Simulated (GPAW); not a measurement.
**VRu: optical spectrum from first principles**

Aim: the dielectric function of VRu, and the optical constants that follow from it.

Method: DFT, PBE, plane-wave PAW (GPAW data sets), scalar-relativistic, RPA, optical limit, in GPAW 26.7.0.

## (1) The structure

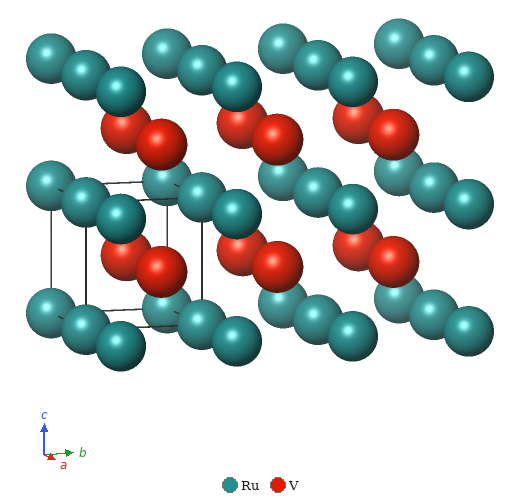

The cell as given, slightly off an axis (ruthenium teal, vanadium red). 2×3×2 cells are drawn. Some periodic images of atoms are drawn too.

As a file:

```cif
data_structure
_symmetry_space_group_name_H-M 'P 1'
_symmetry_Int_Tables_number 1
_cell_length_a 2.9440
_cell_length_b 2.9440
_cell_length_c 3.1260
_cell_angle_alpha 90.000
_cell_angle_beta 90.000
_cell_angle_gamma 90.000
_cell_volume 27.09
loop_
_atom_site_label
_atom_site_type_symbol
_atom_site_fract_x
_atom_site_fract_y
_atom_site_fract_z
_atom_site_occupancy
Ru1 Ru 0.00000 0.00000 0.00000 1
V2 V 0.50000 0.50000 0.50000 1
```

## (2) Ground state

The self-consistent density comes first; it also tells whether there is a gap, which decides the occupations and the need for a Drude term.

This step: DFT, PBE, plane-wave PAW (GPAW data sets), scalar-relativistic, ground state (GPAW 26.7.0).

Input file gs.py:

```python
from ase import Atoms
from ase.dft.bandgap import bandgap
from gpaw import GPAW, PW, FermiDirac

atoms = Atoms(['Ru', 'V'],
              cell=[[2.944000000000, 0.000000000000, 0.000000000000],
                    [0.000000000000, 2.944000000000, 0.000000000000],
                    [0.000000000000, 0.000000000000, 3.126000000000]],
              scaled_positions=[[0.000000000000, 0.000000000000, 0.000000000000],
                                [0.500000000000, 0.500000000000, 0.500000000000]],
              pbc=[True, True, True])
atoms.set_initial_magnetic_moments([1.0, 2.0])
atoms.calc = GPAW(mode=PW(450), xc='PBE', kpts={'size': (8, 8, 7), 'gamma': True},
                  occupations=FermiDirac(0.05), maxiter=150, txt='gs.txt')
print('energy (eV)', atoms.get_potential_energy())
print('Fermi level (eV)', atoms.calc.get_fermi_level())
print('valence electrons', atoms.calc.get_number_of_electrons())
print('gap (eV)', bandgap(atoms.calc, output=None)[0])
print('direct gap (eV)', bandgap(atoms.calc, direct=True, output=None)[0])
print('moments', atoms.get_magnetic_moments().round(3).tolist())
atoms.calc.write('gs.gpw')
```

Command:

```console
OMP_NUM_THREADS=1 python gs.py
```

Numbers of over 12 decimals in the logs are rounded to 6 here.

Output:

```text
__  _  _
 | _ |_)|_||  |
 |__||  | ||/\| - 26.7.0

Versions:
  Python: 3.12.14
  ASE:    3.29.0
  Numpy:  2.5.5
  Scipy:  1.18.1
  Libxc:  7.0.0

Input parameters:
  mode=PW(ecut=450.000000),
  kpts=MonkhorstPack(size=(8, 8, 7), gamma=True),
  maxiter=150,
  occupations=Occupations(name='fermi-dirac', width=0.05, fixmagmom=False),
  xc=XC(name='PBE')

Diagonalizing LCAO Hamiltonian
Converting LCAO to pw mode
   .------.
  /|      |
 * |      |
 | |  V   |
 | .------.
 |/      /
 Ru-----*

Atoms  # Å, Bohr magnetons
|   | symbol |        x |        y |        z |    initial magnetic moments |
| 0 |     Ru | 0.000000 | 0.000000 | 0.000000 | ( 0.0000,  0.0000,  1.0000) |
| 1 |      V | 1.472000 | 1.472000 | 1.563000 | ( 0.0000,  0.0000,  2.0000) |

Unit cell  # Å
| periodic |        x |        y |        z |  lengths |    angles |
|      yes | 2.944000 | 0.000000 | 0.000000 | 2.944000 | 90.000000 |
|      yes | 0.000000 | 2.944000 | 0.000000 | 2.944000 | 90.000000 |
|      yes | 0.000000 | 0.000000 | 3.126000 | 3.126000 | 90.000000 |

Number of symmetries: 16
Symmetry operations  # r_c * U_cc + t_c -> r_c
|    | kind |            matrix            |
|  0 |  E   |  1, 0, 0,  0, 1, 0,  0, 0, 1 |
|  1 |  σ   |  1, 0, 0,  0, 1, 0,  0, 0,-1 |
|  2 |  σ   |  1, 0, 0,  0,-1, 0,  0, 0, 1 |
|  3 |  C2  |  1, 0, 0,  0,-1, 0,  0, 0,-1 |
|  4 |  σ   |  0, 1, 0,  1, 0, 0,  0, 0, 1 |
|  5 |  C2  |  0, 1, 0,  1, 0, 0,  0, 0,-1 |
|  6 |  C4  |  0, 1, 0, -1, 0, 0,  0, 0, 1 |
|  7 |  S4  |  0, 1, 0, -1, 0, 0,  0, 0,-1 |
|  8 |  C4  |  0,-1, 0,  1, 0, 0,  0, 0, 1 |
|  9 |  S4  |  0,-1, 0,  1, 0, 0,  0, 0,-1 |
| 10 |  σ   |  0,-1, 0, -1, 0, 0,  0, 0, 1 |
| 11 |  C2  |  0,-1, 0, -1, 0, 0,  0, 0,-1 |
| 12 |  σ   | -1, 0, 0,  0, 1, 0,  0, 0, 1 |
| 13 |  C2  | -1, 0, 0,  0, 1, 0,  0, 0,-1 |
| 14 |  C2  | -1, 0, 0,  0,-1, 0,  0, 0, 1 |
| 15 |  i   | -1, 0, 0,  0,-1, 0,  0, 0,-1 |

BZ-sampling:
  Number of BZ points: 448
  Number of IBZ points: 60

  Monkhorst-Pack size: [8, 8, 7]
  Monkhorst-Pack shift: [0.0625, 0.0625, 0.0]

K-points  # in reciprocal-cell coordinates
|     |                                coordinates |     weight |
|   0 | (  0.00000000,   0.00000000,   0.00000000) | 0.00223214 |
|   1 | (  0.00000000,   0.00000000,   0.14285714) | 0.00446429 |
|   2 | (  0.00000000,   0.00000000,   0.28571429) | 0.00446429 |
|   3 | (  0.00000000,   0.00000000,   0.42857143) | 0.00446429 |
|   4 | (  0.12500000,   0.00000000,   0.00000000) | 0.00892857 |
|   5 | (  0.12500000,   0.00000000,   0.14285714) | 0.01785714 |
|   6 | (  0.12500000,   0.00000000,   0.28571429) | 0.01785714 |
|   7 | (  0.12500000,   0.00000000,   0.42857143) | 0.01785714 |
|   8 | (  0.12500000,   0.12500000,   0.00000000) | 0.00892857 |
|   9 | (  0.12500000,   0.12500000,   0.14285714) | 0.01785714 |
| ... |                                            |            |
|  59 | (  0.50000000,   0.50000000,   0.42857143) | 0.00446429 |

Plane wave coefficients: 600
Cutoff: 450.000000 eV

Spin-components: 2 (collinear spins)
Bands:           24
Projectors:      12
Spin-degeneracy: 1
Datatype:        complex128

Parallelization:
  kpt:    1
  domain: 1
  band:   1

Density:
  Valence electrons: 29.0
  Components: 2
  Grid points: [15 15 16]
  Charge: 0.0  # |e|

Potential:
  Grid points: [15 15 16]

species:
  Ru:
    name:    Ruthenium
    id:
    Z:       44.0
    valence: 16
    core:    28
    charge:  0.0  # [|e|]
    compensation charges:
      type: gauss
      rc: 0.39  # [Å]
      lmax: 2
    cutoffs:
      filter: 2.16  # [Å]
      core: 1.30  # [Å]
    projectors
    | kind |    occ | energy [eV] | rcut [Å] |
    |   4s |  2.000 |     -76.316 |    1.281 |
    |   5s |  1.000 |      -4.236 |    1.281 |
    |   4p |  6.000 |     -46.423 |    1.286 |
    |   5p |  0.000 |      -0.913 |    1.286 |
    |   4d |  7.000 |      -5.203 |    1.254 |
    |    d |        |      22.008 |    1.254 |

    Using partial waves for Ru as LCAO basis

  V:
    name:    Vanadium
    id:
    Z:       23.0
    valence: 13
    core:    10
    charge:  0.0  # [|e|]
    compensation charges:
      type: gauss
      rc: 0.37  # [Å]
      lmax: 2
    cutoffs:
      filter: 2.14  # [Å]
      core: 0.96  # [Å]
    projectors
    | kind |    occ | energy [eV] | rcut [Å] |
    |   3s |  2.000 |     -70.222 |    1.254 |
    |   4s |  2.000 |      -4.702 |    1.254 |
    |   3p |  6.000 |     -44.043 |    1.281 |
    |   4p |  0.000 |      -1.444 |    1.281 |
    |   3d |  3.000 |      -5.164 |    1.169 |
    |    d |        |      22.047 |    1.169 |

    Using partial waves for V as LCAO basis

Reference energy: -149065.620545  # eV

eigensolver:
  PPCG
  Converge bands: occupied
  niter=2

density mixing:
  MSR1-Mixer
  Pratt-step length: 0.05
  Maximum mixing coefficient: 0.75
  Old densities: 10
  SVD Regularization: 0.005
  Good broyden scale: 1.0
  Trust region scale: 1.0
  Backstep threshold: 4.0
  History deletion threshold: 6.0
  Fourier metric: weight=20.0, sigma=0.015

occupation numbers:
  Fermi-Dirac:
    width: 0.0500  # eV

poisson solver:
  ecut: 3600.000000  # eV

xc functional:
  name: PBE with 2 nearest neighbor stencil

convergence criteria:
- Maximum [total energy] change in last 3 cyles: 0.0005 eV / valence electron
- Maximum integral of absolute [dens]ity change: 0.0001 electrons / valence electron
- Maximum integral of absolute [eigenst]ate change: 4e-08 eV^2 / valence electron
maximum number of iterations: 150

SCF iterations
|iter     |      energy | eigst |  dens |  magmom |
|iter:   1||  -18.847156 | +0.10 |       |  +2.9981|
|iter:   2||  -18.394039 | -1.83 | -0.87 |  +2.8995|
|iter:   3||  -18.160692 | -2.19 | -0.97 |  +2.4667|
|iter:   4||  -18.252297 | -2.54 | -1.15 |  +1.8126|
|iter:   5||  -18.312789 | -3.30 | -1.40 |  +1.3107|
|iter:   6||  -18.342909 | -3.50 | -1.69 |  +0.6989|
|iter:   7||  -18.345526 | -4.10 | -2.06 |  +0.6386|
|iter:   8||  -18.349293c| -3.77 | -2.29 |  +0.5012|
|iter:   9||  -18.350222c| -4.52 | -2.52 |  +0.4723|
|iter:  10||  -18.350397c| -4.42 | -2.84 |  +0.4143|
|iter:  11||  -18.350422c| -5.50 | -3.34 |  +0.4005|
|iter:  12||  -18.350399c| -5.73 | -3.61 |  +0.3889|
|iter:  13||  -18.350341c| -5.79 | -3.90 |  +0.3792|
|iter:  14||  -18.350337c| -7.27 | -4.34c|  +0.3792|
|iter:  15||  -18.350335c| -7.66c| -4.80c|  +0.3792|

Converged in 15 steps
SCF loop duration: 44.518 s (2.968 s/step)
Energy contributions relative to reference atoms: (reference = -149065.620545)

Energy contributions:
  Kinetic:          -4.200828
  Coulomb:          -0.678728
  Zero:             -0.027227
  External:          0.000000
  Xc:              -13.429714
  Entropy:          -0.027676
  Spinorbit:         0.000000
  ----------------------------
  Free energy:     -18.364173
  Extrapolated:    -18.350335

dipole moment: (-10.292856, -10.292856, -10.929167)  # |e|*Ang

Total magnetic moment: (0.000000, 0.000000, 0.379195)

Local magnetic moments
|        x |        y |        z |
| 0.000000 | 0.000000 | 0.004621 |  # Ru   0
| 0.000000 | 0.000000 | 0.331671 |  # V    1

Fermi level: 12.068
Eigenvalues  # (at kpt = [0.000, 0.000, 0.000])
| band index |      eig [eV] | occ [0-1] |      eig [eV] | occ [0-1] |
|          0 |       -61.074 |     1.000 |       -61.068 |     1.000 |
|        ... |               |           |               |           |
|          6 |       -26.660 |     1.000 |       -26.315 |     1.000 |
|          7 |       -26.660 |     1.000 |       -26.315 |     1.000 |
|          8 |         4.162 |     1.000 |         4.237 |     1.000 |
|          9 |         6.446 |     1.000 |         6.522 |     1.000 |
|         10 |         6.572 |     1.000 |         6.652 |     1.000 |
|         11 |         9.868 |     1.000 |         9.967 |     1.000 |
|         12 |         9.868 |     1.000 |         9.967 |     1.000 |
|         13 |        10.392 |     1.000 |        10.479 |     1.000 |
|         14 |        12.332 |     0.005 |        12.539 |     0.000 |
|         15 |        12.911 |     0.000 |        13.090 |     0.000 |
|         16 |        14.114 |     0.000 |        14.365 |     0.000 |
|         17 |        14.244 |     0.000 |        14.497 |     0.000 |
|         18 |        14.244 |     0.000 |        14.497 |     0.000 |
|         19 |        20.104 |     0.000 |        20.201 |     0.000 |
|         20 |        22.000 |     0.000 |        22.096 |     0.000 |
|         21 |        22.000 |     0.000 |        22.096 |     0.000 |
|        ... |               |           |               |           |
|         23 |        30.169 |     0.000 |        30.305 |     0.000 |

No gap
No difference between direct/indirect transitions

--- standard output ---
energy (eV) -18.350335
Fermi level (eV) 12.067790
valence electrons 29.0
gap (eV) 0.0
direct gap (eV) 0.0
moments [0.005, 0.332]
```

The job ended after 48 s (1 thread of Arm Neoverse V1, shared host; peak memory 0.16 GiB).

Read-outs, printed or worked out from the files:

* energy: -18.35 eV
* Fermi energy: 12.07 eV
* electrons: 29
* site moments: 0.005, 0.332 μB

There are states at the Fermi level within the smearing, so the occupations stay smeared and the carriers get a Drude term.

## (3) Bands for the response

The response needs many more empty bands than the density does.

This step: DFT, PBE, plane-wave PAW (GPAW data sets), scalar-relativistic, bands at fixed density (GPAW 26.7.0).

Input file nscf.py:

```python
from ase.dft.bandgap import bandgap
from gpaw import GPAW, FermiDirac

calc = GPAW('gs.gpw').fixed_density(kpts={'size': (14, 14, 14), 'gamma': True}, nbands=37, convergence={'bands': 31},
                                    occupations=FermiDirac(0.05), txt='nscf.txt')
print('gap (eV)', bandgap(calc, output=None)[0])
print('direct gap (eV)', bandgap(calc, direct=True, output=None)[0])
print('top band over the Fermi level (eV)', min(calc.get_eigenvalues(kpt=k)[30] for k in range(len(calc.get_ibz_k_points()))) - calc.get_fermi_level())
calc.write('full.gpw', mode='all')
```

Command:

```console
OMP_NUM_THREADS=1 python nscf.py
```

Output:

```text
Diagonalizing LCAO Hamiltonian
Converting LCAO to pw mode
convergence criteria:
- Maximum integral of absolute [eigenst]ate change: 4e-08 eV^2 / valence electron
maximum number of iterations: 150

SCF iterations
|iter     |      energy | eigst |  dens |  magmom |
|iter:   1||             | +2.61 |       |  +0.3792|
|iter:   2||             | +0.75 |       |  +0.3792|
|iter:   3||             | -0.64 |       |  +0.3792|
|iter:   4||             | -1.83 |       |  +0.3792|
|iter:   5||             | -3.22 |       |  +0.3792|
|iter:   6||             | -4.40 |       |  +0.3792|
|iter:   7||             | -5.35 |       |  +0.3792|
|iter:   8||             | -6.06 |       |  +0.3792|
|iter:   9||             | -7.01 |       |  +0.3792|
|iter:  10||             | -7.83c|       |  +0.3792|
SCF steps: 10
  __  _  _
 | _ |_)|_||  |
 |__||  | ||/\| - 26.7.0

Versions:
  Python: 3.12.14
  ASE:    3.29.0
  Numpy:  2.5.5
  Scipy:  1.18.1
  Libxc:  7.0.0

Input parameters:
  mode=PW(ecut=450.000000),
  convergence={'bands': 31},
  gpts=array([15, 15, 16]),
  kpts=MonkhorstPack(size=(14, 14, 14), gamma=True),
  maxiter=150,
  nbands=37,
  occupations=Occupations(name='fermi-dirac', width=0.05, fixmagmom=False),
  parallel={},
  xc=XC(name='PBE')

--- standard output ---
gap (eV) 0.0
direct gap (eV) 0.0
top band over the Fermi level (eV) 26.045859
```

Run time: 3.1 min. Hardware: 1 thread; peak memory 0.4 GiB.

[end of part 1 of 2]

[Machine, clock and banner lines and Python warnings are left out of the logs.]

[Logs are printed without paths, hosts, clocks, repeated set-up lines and the standing remarks that a program may print on its own settings, such as how far it seeks lower states.]

[Hosts, paths, dates, database ids (printed as entryN), source tags and the programs' standing remarks are cut or masked in the printed files.]
